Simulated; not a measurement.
Ge

Input file:

```
crystal:
  lattice:
    - [0.0, 2.8853454, 2.82877]
    - [2.8853454, 0.0, 2.82877]
    - [2.8853454, 2.8853454, 0.0]
  atoms:
    - { symbol: Ge, position: [0.5, 0.5, 0.5] }
    - { symbol: Ge, position: [0.75, 0.75, 0.75] }
kpoints:
  mp_grid: { grid: [11, 11, 11] }
scf:
  occupations: { method: fermi_dirac, width: 0.05 }
hamiltonian:
  xc: pbesol
  pseudopotentials: { kind: paw }
output:
  forces: true
  stress: true
  eigenvalues: true
  efg: { contact_densities: true }
  write_density: true
  write_potential: true
  elf: true
  volumetric_format: npy
```

Launched as:

```sh
dft run input.yaml --threads 1 --pin off --max-ram 3072MiB --backend cpu --events-out ev --progress --plain --runs-dir out
```

Below, planes, directions and counts refer to the conventional cell (a = 4.08 Å, b = 4.08 Å, c = 5.66 Å, α = 90.00°, β = 90.00°, γ = 90.00°).

Space group I4₁/amd; changed on purpose from its base cell (equal xx and yy strain of +2 %, PAW files).

Computed with DFT, PBEsol, PAW with the program's default frozen-core files, scalar-relativistic.

In a PAW calculation such maps are meaningful between the atoms, not at the nuclei.

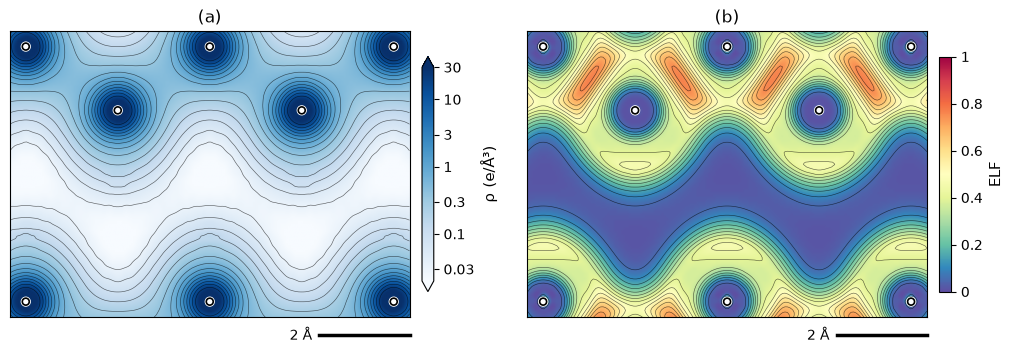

Figure 1. (a) valence pseudo-density; (b) electron localisation function on the (010) plane of the conventional cell. Circles mark the nuclei in the plane (Ge).

**Describe what can be read from this map.**

- Atoms in the plane: Ge.
- Ge–Ge (2.48 Å): ρ is about 0.48 e/Å³ halfway; the ELF peaks at about 0.75 between the atoms; a shared electron pair.
- Between the atoms the lowest density in this plane is 0.02 e/Å³.

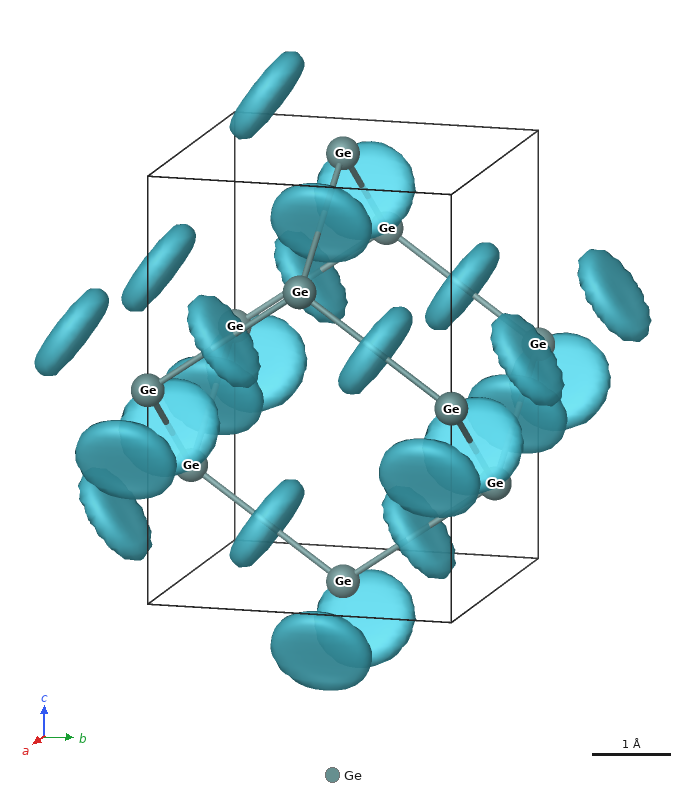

Figure 2. Isosurface of the ELF at 0.65 (cyan), seen slightly off an axis. Core shells and regions of very low density are left out. Sticks mark near contacts.

**Where are the electrons localised?**

The ELF exceeds this value in eight regions between bonded Ge–Ge atoms (shared pairs), counted in one cell of 4 atoms. Regions shared between cells count once.

Cost: the run behind this (2 atoms in its input) took 6.4 s of wall time on one thread of Intel Xeon Platinum 8488C (Sapphire Rapids), with a peak memory of 0.44 GiB. The host was shared, and the program was a development build.
